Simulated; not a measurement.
# Ru: biaxial against axial strain, part 2 of 2

The task, for Ru: strain the cell in the xy plane and along z independently.

DFT PBE, scalar-relativistic, plane waves, PAW. The steps go on from the part before.

### Step 17. p = 0.000, q = -0.015

input.yaml

```yaml
crystal:
  lattice:
    - [2.7057993342, 0.0, 0.0]
    - [-1.3528996671, 2.343290961, 0.0]
    - [0.0, 0.0, 4.2176715]
  atoms:
    - { symbol: Ru, position: [0.3333333333, 0.6666666667, 0.25] }
    - { symbol: Ru, position: [0.6666666667, 0.3333333333, 0.75] }
basis:
  ecutwfc: 420
kpoints:
  mp_grid: { grid: [24, 24, 12] }
hamiltonian:
  xc: pbe
scf:
  occupations: { method: gaussian, width: 0.15 }
output:
  forces: true
  stress: true
  eigenvalues: true
```

Started as:

```
$ dft run input.yaml --threads 1 --pin off --max-ram 2560MiB --backend cpu --events-out ev --progress --plain --runs-dir out
```

The log of the run, cut to the lines that bear on the results:

```text
[...]
SCF converged after 6 iterations
Free energy (F): -11757.357662 eV
[...]
E sigma→0 (E₀):  -11757.348107 eV
Entropy (-TS):   -0.019109 eV (-9.555 meV/atom)
Fermi energy:    23.984665 eV
[...]
--- Forces (eV/Å), atoms counted from 1 ---
  atom   1  Ru     0.00000000     0.00000000     0.00000000
  atom   2  Ru    -0.00000000    -0.00000000    -0.00000000
[...]
--- Stress (GPa, compression-positive) ---
        7.968255       0.000000      -0.000000
        0.000000       7.968255      -0.000000
       -0.000000      -0.000000      14.243006
  P = ⅓ Tr σ = 10.0598 GPa (100.598 kbar)
--- Band table (eV; the first three rows and the last of 427) ---
  k-point 0: bands = ["-49.2051", "-48.9736", "-19.7423", "-18.7581", "-18.7581", "-18.5648", "-18.5648", "-18.4986", "15.8940", "17.6249", "21.2889", "21.2889", "21.6334", "22.0246", "22.0246", "22.4255", "22.4255", "25.1753", "25.1753", "25.4571"]
[...]
```

Wall time 8.5 s (1 thread of Intel Xeon Platinum 8375C at 2.90GHz (Ice Lake), shared host); peak memory 0.5 GiB.

### Step 18. p = 0.000, q = 0.015

input.yaml: that of step 17 with these lines changed.

```diff
@@ -4,3 +4,3 @@
     - [-1.3528996671, 2.343290961, 0.0]
-    - [0.0, 0.0, 4.2176715]
+    - [0.0, 0.0, 4.3461285]
   atoms:
```

Started as:

```
$ dft run input.yaml --threads 1 --pin off --max-ram 2560MiB --backend cpu --events-out ev --progress --plain --runs-dir out
```

The log of the run, cut to the lines that bear on the results:

```text
[...]
SCF converged after 6 iterations
Free energy (F): -11757.377230 eV
[...]
E sigma→0 (E₀):  -11757.366949 eV
Entropy (-TS):   -0.020561 eV (-10.281 meV/atom)
Fermi energy:    23.115180 eV
[...]
--- Forces (eV/Å), atoms counted from 1 ---
  atom   1  Ru     0.00000000     0.00000000     0.00000000
  atom   2  Ru    -0.00000000     0.00000000     0.00000000
[...]
--- Stress (GPa, compression-positive) ---
        2.387713       0.000000       0.000000
        0.000000       2.387713       0.000000
        0.000000       0.000000      -5.778713
  P = ⅓ Tr σ = -0.3344 GPa (-3.344 kbar)
--- Band table (eV; the first three rows and the last of 427) ---
  k-point 0: bands = ["-50.0031", "-49.8211", "-20.4452", "-19.5570", "-19.5570", "-19.4066", "-19.4066", "-19.3878", "15.2020", "17.0225", "20.5745", "20.5745", "20.5948", "21.2061", "21.2061", "21.8521", "21.8521", "24.2082", "24.2617", "24.2617"]
[...]
```

Wall time 8.6 s (1 thread of Intel Xeon Platinum 8375C at 2.90GHz (Ice Lake), shared host); peak memory 0.5 GiB.

### Step 19. p = 0.015, q = -0.030

input.yaml: that of step 18 with these lines changed.

```diff
@@ -2,5 +2,5 @@
   lattice:
-    - [2.7057993342, 0.0, 0.0]
-    - [-1.3528996671, 2.343290961, 0.0]
-    - [0.0, 0.0, 4.3461285]
+    - [2.7463863242, 0.0, 0.0]
+    - [-1.3731931621, 2.3784403254, 0.0]
+    - [0.0, 0.0, 4.153443]
   atoms:
@@ -20 +20,5 @@
   eigenvalues: true
+  write_density: true
+  write_potential: true
+  elf: true
+  volumetric_format: npy
```

Started as:

```
$ dft run input.yaml --threads 1 --pin off --max-ram 2560MiB --backend cpu --events-out ev --progress --plain --runs-dir out
```

The log of the run, cut to the lines that bear on the results:

```text
[...]
SCF converged after 6 iterations
Free energy (F): -11757.332894 eV
[...]
E sigma→0 (E₀):  -11757.323923 eV
Entropy (-TS):   -0.017943 eV (-8.972 meV/atom)
Fermi energy:    23.569078 eV
[...]
--- Forces (eV/Å), atoms counted from 1 ---
  atom   1  Ru     0.00000000     0.00000000     0.00000000
  atom   2  Ru     0.00000000    -0.00000000     0.00000000
[...]
--- Stress (GPa, compression-positive) ---
       -0.410624       0.000000       0.000000
        0.000000      -0.410624       0.000000
        0.000000       0.000000      19.033306
  P = ⅓ Tr σ = 6.0707 GPa (60.707 kbar)
--- Band table (eV; the first three rows and the last of 427) ---
  k-point 0: bands = ["-49.5973", "-49.3538", "-20.1462", "-19.2040", "-19.2040", "-18.9887", "-18.9887", "-18.8882", "15.5653", "17.2860", "20.8928", "20.8928", "21.5512", "21.6846", "21.6846", "21.8101", "21.8101", "24.7312", "24.7312", "25.3870"]
[...]
```

Wall time 12 s (1 thread of Intel Xeon Platinum 8375C at 2.90GHz (Ice Lake), shared host); peak memory 0.49 GiB.

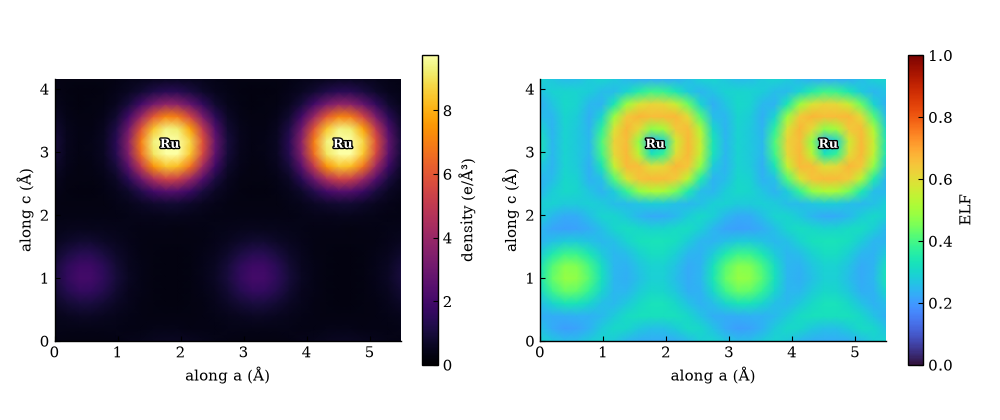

Density (left) and ELF (right) in a lattice plane of the grid's cell (edges 2.75 and 4.15 Å, at 0.333 of the third edge), which holds Ru. Only atoms in the plane are labelled. Both are smooth fields of the valence electrons: close to the nuclei they are not physical.

### Step 20. p = 0.015, q = 0.000

input.yaml: that of step 19 with these lines changed.

```diff
@@ -4,3 +4,3 @@
     - [-1.3731931621, 2.3784403254, 0.0]
-    - [0.0, 0.0, 4.153443]
+    - [0.0, 0.0, 4.2819]
   atoms:
@@ -20,5 +20 @@
   eigenvalues: true
-  write_density: true
-  write_potential: true
-  elf: true
-  volumetric_format: npy
```

Started as:

```
$ dft run input.yaml --threads 1 --pin off --max-ram 2560MiB --backend cpu --events-out ev --progress --plain --runs-dir out
```

The log of the run, cut to the lines that bear on the results:

```text
[...]
SCF converged after 6 iterations
Free energy (F): -11757.376720 eV
[...]
E sigma→0 (E₀):  -11757.366569 eV
Entropy (-TS):   -0.020301 eV (-10.151 meV/atom)
Fermi energy:    22.695447 eV
[...]
--- Forces (eV/Å), atoms counted from 1 ---
  atom   1  Ru    -0.00000000     0.00000000     0.00000000
  atom   2  Ru     0.00000000    -0.00000000     0.00000000
[...]
--- Stress (GPa, compression-positive) ---
       -5.966459       0.000000       0.000000
       -0.000000      -5.966459       0.000000
        0.000000       0.000000      -1.532162
  P = ⅓ Tr σ = -4.4884 GPa (-44.884 kbar)
--- Band table (eV; the first three rows and the last of 427) ---
  k-point 0: bands = ["-50.3983", "-50.2064", "-20.8531", "-20.0040", "-20.0040", "-19.8360", "-19.8360", "-19.7799", "14.8724", "16.6962", "20.1825", "20.1825", "20.4979", "20.8650", "20.8650", "21.2402", "21.2402", "23.8112", "23.8112", "24.1111"]
[...]
```

Run time: 8.4 s. Hardware: 1 thread of Intel Xeon Platinum 8375C at 2.90GHz (Ice Lake), shared host; peak memory 0.5 GiB.

### Step 21. p = 0.015, q = 0.030

input.yaml: that of step 20 with these lines changed.

```diff
@@ -4,3 +4,3 @@
     - [-1.3731931621, 2.3784403254, 0.0]
-    - [0.0, 0.0, 4.2819]
+    - [0.0, 0.0, 4.410357]
   atoms:
@@ -20 +20,5 @@
   eigenvalues: true
+  write_density: true
+  write_potential: true
+  elf: true
+  volumetric_format: npy
```

Started as:

```
$ dft run input.yaml --threads 1 --pin off --max-ram 2560MiB --backend cpu --events-out ev --progress --plain --runs-dir out
```

The log of the run, cut to the lines that bear on the results:

```text
Warning: RAYON_NUM_THREADS=1 ignored (pool sized by the plan → 1); use --threads N
[...]
[... 3 set-up lines as earlier in the session ...]
[...]
Crystal: 2 atoms, lattice volume = 28.809 Å³
Basis set: ecut = 420 eV, 573 PW (Γ), exchange–correlation on 40×40×60 points (8 copies of the dense FFT grid, shifted against one another)
[...]
--- Stress (GPa, compression-positive) ---
      -10.146217       0.000000       0.000000
        0.000000     -10.146217       0.000000
        0.000000       0.000000     -17.850170
  P = ⅓ Tr σ = -12.7142 GPa (-127.142 kbar)
--- Band table (eV; the first three rows and the last of 427) ---
  k-point 0: bands = ["-51.1546", "-51.0038", "-21.5260", "-20.7604", "-20.7604", "-20.6295", "-20.6295", "-20.6143", "14.2279", "16.1191", "19.5036", "19.5036", "19.5203", "20.0907", "20.0907", "20.6923", "20.6923", "22.9416", "22.9465", "22.9465"]
[...]
```

Run time: 12 s. Hardware: 1 thread of Intel Xeon Platinum 8375C at 2.90GHz (Ice Lake), shared host; peak memory 0.49 GiB.

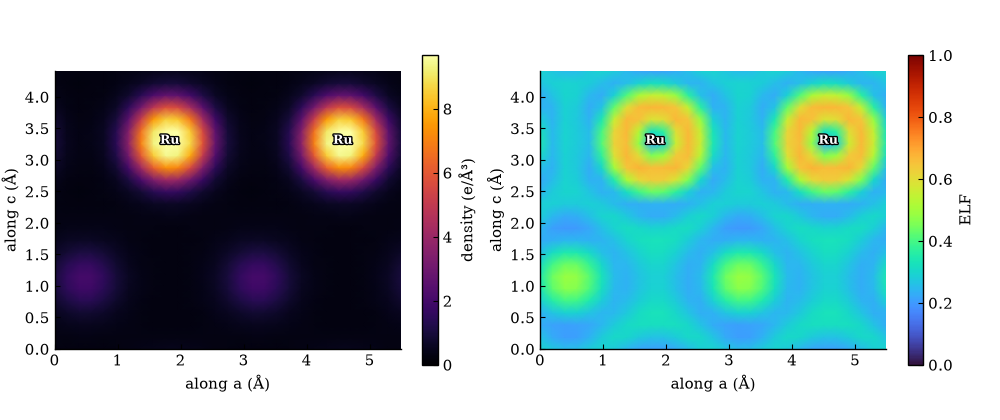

Density (left) and ELF (right) in a lattice plane of the grid's cell (edges 2.75 and 4.41 Å, at 0.333 of the third edge), which holds Ru. Only atoms in the plane are labelled. Both are smooth fields of the valence electrons: close to the nuclei they are not physical.

### Step 22. At p = 0.030, q = -0.015

input.yaml: that of step 21 with these lines changed.

```diff
@@ -2,5 +2,5 @@
   lattice:
-    - [2.7463863242, 0.0, 0.0]
-    - [-1.3731931621, 2.3784403254, 0.0]
-    - [0.0, 0.0, 4.410357]
+    - [2.7869733142, 0.0, 0.0]
+    - [-1.3934866571, 2.4135896898, 0.0]
+    - [0.0, 0.0, 4.2176715]
   atoms:
@@ -20,5 +20 @@
   eigenvalues: true
-  write_density: true
-  write_potential: true
-  elf: true
-  volumetric_format: npy
```

Started as:

```
$ dft run input.yaml --threads 1 --pin off --max-ram 2560MiB --backend cpu --events-out ev --progress --plain --runs-dir out
```

The log of the run, cut to the lines that bear on the results:

```text
[...]
SCF converged after 6 iterations
Free energy (F): -11757.326075 eV
[...]
E sigma→0 (E₀):  -11757.316458 eV
Entropy (-TS):   -0.019234 eV (-9.617 meV/atom)
Fermi energy:    22.302920 eV
[...]
--- Forces (eV/Å), atoms counted from 1 ---
  atom   1  Ru    -0.00000000     0.00000000     0.00000000
  atom   2  Ru    -0.00000000    -0.00000000     0.00000000
[...]
--- Stress (GPa, compression-positive) ---
      -12.767670      -0.000000       0.000000
        0.000000     -12.767670       0.000000
        0.000000       0.000000       2.783193
  P = ⅓ Tr σ = -7.5840 GPa (-75.840 kbar)
--- Band table (eV; the first three rows and the last of 427) ---
  k-point 0: bands = ["-50.7694", "-50.5675", "-21.2353", "-20.4211", "-20.4211", "-20.2341", "-20.2341", "-20.1488", "14.5658", "16.3830", "19.8091", "19.8091", "20.4136", "20.5428", "20.5428", "20.6630", "20.6630", "23.3942", "23.3942", "24.0483"]
[...]
```

It took 8.6 s on 1 thread of Intel Xeon Platinum 8375C at 2.90GHz (Ice Lake), shared host; peak memory 0.51 GiB.

### Step 23. Point p = 0.030, q = 0.015

input.yaml: that of step 22 with these lines changed.

```diff
@@ -4,3 +4,3 @@
     - [-1.3934866571, 2.4135896898, 0.0]
-    - [0.0, 0.0, 4.2176715]
+    - [0.0, 0.0, 4.3461285]
   atoms:
```

Started as:

```
$ dft run input.yaml --threads 1 --pin off --max-ram 2560MiB --backend cpu --events-out ev --progress --plain --runs-dir out
```

The log of the run, cut to the lines that bear on the results:

```text
Warning: RAYON_NUM_THREADS=1 ignored (pool sized by the plan → 1); use --threads N
[...]
[... 3 set-up lines as earlier in the session ...]
[...]
Crystal: 2 atoms, lattice volume = 29.235 Å³
Basis set: ecut = 420 eV, 579 PW (Γ), exchange–correlation on 40×40×60 points (8 copies of the dense FFT grid, shifted against one another)
[...]
--- Stress (GPa, compression-positive) ---
      -16.934697       0.000000       0.000000
       -0.000000     -16.934697       0.000000
        0.000000       0.000000     -14.020101
  P = ⅓ Tr σ = -15.9632 GPa (-159.632 kbar)
--- Band table (eV; the first three rows and the last of 427) ---
  k-point 0: bands = ["-51.5285", "-51.3695", "-21.9115", "-21.1788", "-21.1788", "-21.0326", "-21.0326", "-20.9854", "13.9205", "15.8177", "19.1338", "19.1338", "19.4227", "19.7674", "19.7674", "20.1186", "20.1186", "22.5235", "22.5235", "22.8532"]
[...]
```

Run time: 10 s. Hardware: 1 thread of Intel Xeon Platinum 8375C at 2.90GHz (Ice Lake), shared host; peak memory 0.51 GiB.

### Step 24. At p = -0.015, q = -0.015

input.yaml: that of step 23 with these lines changed.

```diff
@@ -2,5 +2,5 @@
   lattice:
-    - [2.7869733142, 0.0, 0.0]
-    - [-1.3934866571, 2.4135896898, 0.0]
-    - [0.0, 0.0, 4.3461285]
+    - [2.6652123442, 0.0, 0.0]
+    - [-1.3326061721, 2.3081415966, 0.0]
+    - [0.0, 0.0, 4.2176715]
   atoms:
```

Started as:

```
$ dft run input.yaml --threads 1 --pin off --max-ram 2560MiB --backend cpu --events-out ev --progress --plain --runs-dir out
```

The log of the run, cut to the lines that bear on the results:

```text
Warning: RAYON_NUM_THREADS=1 ignored (pool sized by the plan → 1); use --threads N
[...]
[... 3 set-up lines as earlier in the session ...]
[...]
Crystal: 2 atoms, lattice volume = 25.946 Å³
Basis set: ecut = 420 eV, 537 PW (Γ), exchange–correlation on 36×36×60 points (8 copies of the dense FFT grid, shifted against one another)
[...]
--- Stress (GPa, compression-positive) ---
       21.599649       0.000000       0.000000
        0.000000      21.599649       0.000000
        0.000000       0.000000      21.081829
  P = ⅓ Tr σ = 21.4270 GPa (214.270 kbar)
--- Band table (eV; the first three rows and the last of 427) ---
  k-point 0: bands = ["-48.3731", "-48.1253", "-18.9487", "-17.8642", "-17.8642", "-17.6682", "-17.6682", "-17.6185", "16.6130", "18.2915", "22.0763", "22.0763", "22.2703", "22.8111", "22.8111", "23.3756", "23.3756", "26.1302", "26.1302", "26.2170"]
[...]
```

It took 8.8 s on 1 thread of Intel Xeon Platinum 8375C at 2.90GHz (Ice Lake), shared host; peak memory 0.49 GiB.

### Step 25. At p = -0.015, q = 0.015

input.yaml: that of step 24 with these lines changed.

```diff
@@ -4,3 +4,3 @@
     - [-1.3326061721, 2.3081415966, 0.0]
-    - [0.0, 0.0, 4.2176715]
+    - [0.0, 0.0, 4.3461285]
   atoms:
```

Started as:

```
$ dft run input.yaml --threads 1 --pin off --max-ram 2560MiB --backend cpu --events-out ev --progress --plain --runs-dir out
```

The log of the run, cut to the lines that bear on the results:

```text
Warning: RAYON_NUM_THREADS=1 ignored (pool sized by the plan → 1); use --threads N
[...]
[... 3 set-up lines as earlier in the session ...]
[...]
Crystal: 2 atoms, lattice volume = 26.736 Å³
Basis set: ecut = 420 eV, 549 PW (Γ), exchange–correlation on 36×36×60 points (8 copies of the dense FFT grid, shifted against one another)
[...]
--- Stress (GPa, compression-positive) ---
       15.131429       0.000000       0.000000
        0.000000      15.131429       0.000000
        0.000000       0.000000      -0.709510
  P = ⅓ Tr σ = 9.8511 GPa (98.511 kbar)
--- Band table (eV; the first three rows and the last of 427) ---
  k-point 0: bands = ["-49.1912", "-48.9966", "-19.6650", "-18.6848", "-18.6848", "-18.5354", "-18.5326", "-18.5326", "15.8958", "17.6691", "21.2078", "21.3409", "21.3409", "21.9698", "21.9698", "22.7866", "22.7866", "24.9391", "25.1945", "25.1945"]
[...]
```

Wall time 8.8 s (1 thread of Intel Xeon Platinum 8375C at 2.90GHz (Ice Lake), shared host); peak memory 0.5 GiB.

### Step 26. p = 0.015, q = -0.015

input.yaml: that of step 25 with these lines changed.

```diff
@@ -2,5 +2,5 @@
   lattice:
-    - [2.6652123442, 0.0, 0.0]
-    - [-1.3326061721, 2.3081415966, 0.0]
-    - [0.0, 0.0, 4.3461285]
+    - [2.7463863242, 0.0, 0.0]
+    - [-1.3731931621, 2.3784403254, 0.0]
+    - [0.0, 0.0, 4.2176715]
   atoms:
```

Started as:

```
$ dft run input.yaml --threads 1 --pin off --max-ram 2560MiB --backend cpu --events-out ev --progress --plain --runs-dir out
```

The log of the run, cut to the lines that bear on the results:

```text
Warning: RAYON_NUM_THREADS=1 ignored (pool sized by the plan → 1); use --threads N
[...]
[... 3 set-up lines as earlier in the session ...]
[...]
Crystal: 2 atoms, lattice volume = 27.550 Å³
Basis set: ecut = 420 eV, 537 PW (Γ), exchange–correlation on 40×40×60 points (8 copies of the dense FFT grid, shifted against one another)
[...]
--- Stress (GPa, compression-positive) ---
       -3.383825      -0.000000       0.000000
       -0.000000      -3.383825       0.000000
        0.000000       0.000000       8.175938
  P = ⅓ Tr σ = 0.4694 GPa (4.694 kbar)
--- Band table (eV; the first three rows and the last of 427) ---
  k-point 0: bands = ["-50.0034", "-49.7872", "-20.5040", "-19.6095", "-19.6095", "-19.4192", "-19.4192", "-19.3414", "15.2125", "16.9895", "20.5337", "20.5337", "21.0148", "21.2690", "21.2690", "21.5223", "21.5223", "24.2642", "24.2642", "24.7351"]
[...]
```

Run time: 9 s. Hardware: 1 thread of Intel Xeon Platinum 8375C at 2.90GHz (Ice Lake), shared host; peak memory 0.51 GiB.

### Step 27. At p = 0.015, q = 0.015

input.yaml: that of step 26 with these lines changed.

```diff
@@ -4,3 +4,3 @@
     - [-1.3731931621, 2.3784403254, 0.0]
-    - [0.0, 0.0, 4.2176715]
+    - [0.0, 0.0, 4.3461285]
   atoms:
```

Started as:

```
$ dft run input.yaml --threads 1 --pin off --max-ram 2560MiB --backend cpu --events-out ev --progress --plain --runs-dir out
```

The log of the run, cut to the lines that bear on the results:

```text
[...]
SCF converged after 6 iterations
Free energy (F): -11757.361169 eV
[...]
E sigma→0 (E₀):  -11757.350572 eV
Entropy (-TS):   -0.021195 eV (-10.597 meV/atom)
Fermi energy:    22.278944 eV
[...]
--- Forces (eV/Å), atoms counted from 1 ---
  atom   1  Ru     0.00000000    -0.00000000     0.00000000
  atom   2  Ru     0.00000000     0.00000000     0.00000000
[...]
--- Stress (GPa, compression-positive) ---
       -8.207813       0.000000       0.000000
        0.000000      -8.207813       0.000000
        0.000000       0.000000     -10.178565
  P = ⅓ Tr σ = -8.8647 GPa (-88.647 kbar)
--- Band table (eV; the first three rows and the last of 427) ---
  k-point 0: bands = ["-50.7820", "-50.6118", "-21.1937", "-20.3877", "-20.3877", "-20.2393", "-20.2393", "-20.2041", "14.5444", "16.4060", "19.8391", "19.8391", "19.9999", "20.4723", "20.4723", "20.9636", "20.9636", "23.3721", "23.3721", "23.5137"]
[...]
```

It took 11 s on 1 thread of Intel Xeon Platinum 8375C at 2.90GHz (Ice Lake), shared host; peak memory 0.5 GiB.

### Step 28. Results of the scan

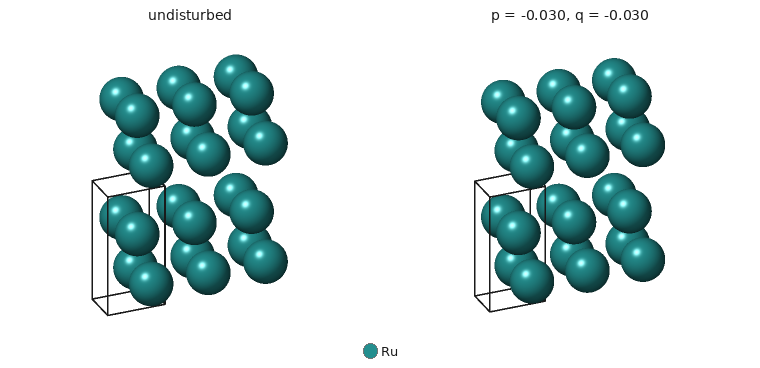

The undisturbed cell and the costliest point of the scan, at one scale, with neighbouring cells.

Energy above the undisturbed cell in meV/atom; points alike by symmetry are filled in, and a dash was not computed:

```csv
p \ q,-0.030,-0.015,0.000,0.015,0.030
-0.030,162.2,119.6,92.8,80.1,80.1
-0.015,81.2,47.4,28.7,23.4,30.0
0.000,36.7,11.3,0.0,1.5,14.2
0.015,23.6,5.9,1.7,9.5,27.9
0.030,37.3,27.0,29.4,43.1,66.8
```

Pressure in GPa:

| p \ q | -0.030 | -0.015 | 0.000 | 0.015 | 0.030 |
| --- | --- | --- | --- | --- | --- |
| -0.030 | 42.5 | 34.8 | 28.0 | 22.0 | 16.6 |
| -0.015 | 28.3 | 21.4 | 15.3 | 9.9 | 5.0 |
| 0.000 | 16.3 | 10.1 | 4.5 | -0.3 | -4.6 |
| 0.015 | 6.1 | 0.5 | -4.5 | -8.9 | -12.7 |
| 0.030 | -2.5 | -7.6 | -12.0 | -16.0 | -19.4 |

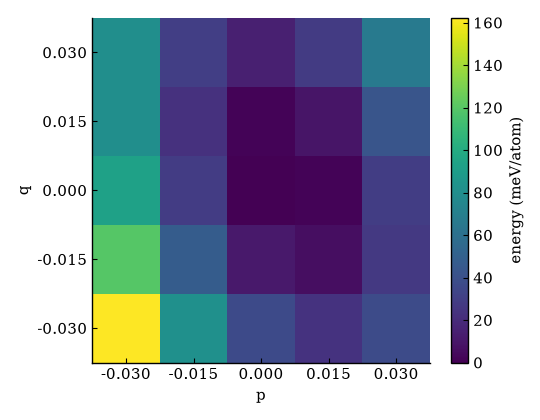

The energy map; blank cells were not computed.

### Step 29. Results

The summary covers parts 1 to 2.

| quantity | value |
| --- | --- |
| highest point | 162.2 meV/atom at (p, q) = (-0.030, -0.030) |
| lowest point away from the origin | 1.5 meV/atom at (0.000, 0.015) |

The undisturbed cell is the lowest computed point. At |p| = |q| = 0.030, points where p and q have the same sign cost 114.5 meV/atom on average, those of opposite sign 58.7: stretching in the plane is cheaper with a contraction along z.
